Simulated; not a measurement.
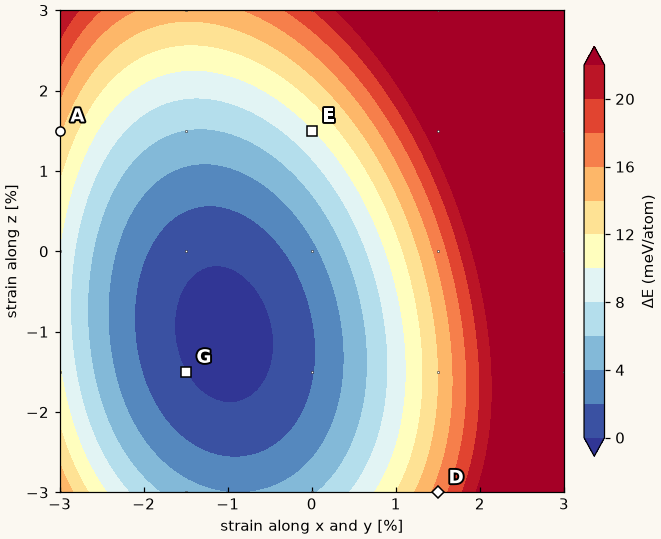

SnS (Fm-3m, No. 225; 2 atoms in the cell). 
- The cell is strained homogeneously, by one strain along x and y and another along z, with fractional coordinates fixed (x, y and z along the cube axes).
- First axis: strain along x and y. Second axis: strain along z.
- The scan uses a 5 × 5 grid.
- Points are written as (first, second).
- All energies are given in meV/atom relative to the lowest grid point.
- The reference cell is the one listed in the database, not relaxed at this level.
- Level of theory: DFT PBEsol, scalar-relativistic, plane waves, PAW. Settings: cutoff 420 eV, k-mesh 8×8×8, gaussian smearing 0.05 eV, no spin polarisation.

In the figure: filled contours, dots at the grid points, one colour for all values above the top of the scale, lettered points. Between grid points the surface is interpolated.

What kind of point is each of E, G: minimum, saddle, maximum or slope?

E: on a slope; G: minimum. (In these two coordinates alone; a stationary point may lie a little off the grid point.)

Rank the lettered points by energy, lowest first.

G (0.0 meV/atom), E (9.8 meV/atom), A (14.2 meV/atom), D (16.7 meV/atom).
